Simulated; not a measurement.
```
Tm
1.0
     3.91465    0.00000    0.00000
     0.00000    3.91465    0.00000
     0.00000    0.00000    3.91465
Tm
2
Direct
  0.00000 0.00000 0.00000
  0.50000 0.50000 0.50000
```

Space group Im-3m; a structure from a database of computed crystals, not necessarily the ambient phase; computed pressure about 4 GPa in this cell; the SCF solution may not be the lowest one; no Hubbard U on the f states and no spin–orbit coupling; the program warned that a lower state may break the symmetry and an open shell was started evenly filled; spin-polarised.

The calculation used an electronic-structure code Kohn-Sham DFT of a periodic cell, PBE, built-in PAW.

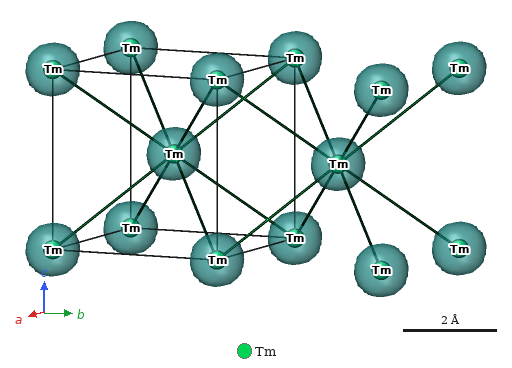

Tm. Isosurface of the magnetisation density (up minus down) at +0.3 e/Å³ (teal), seen at an oblique angle. Sticks mark near contacts.

In a PAW calculation such maps are meaningful between the atoms, not at the nuclei.

Question: Which atoms carry the moments, and with what signs?

Answer: The spin density sits on Tm: +1.2 μB (×2) in one cell of 2 atoms: parallel moments, as they must be, since the calculation's own cell holds one magnetic site. The cell of the calculation (1 atoms) carries 1.2 μB of net spin moment.

A run of the PBE single point behind this took 30 s of wall time on one thread of Intel Xeon at 2.3 GHz, with a peak memory of 0.36 GiB. Command: `dft run input.yaml --threads 1 --pin off --max-ram 3584MiB --backend cpu --events-out ev --progress --plain --runs-dir out`. The host was shared, and the program was a development build.
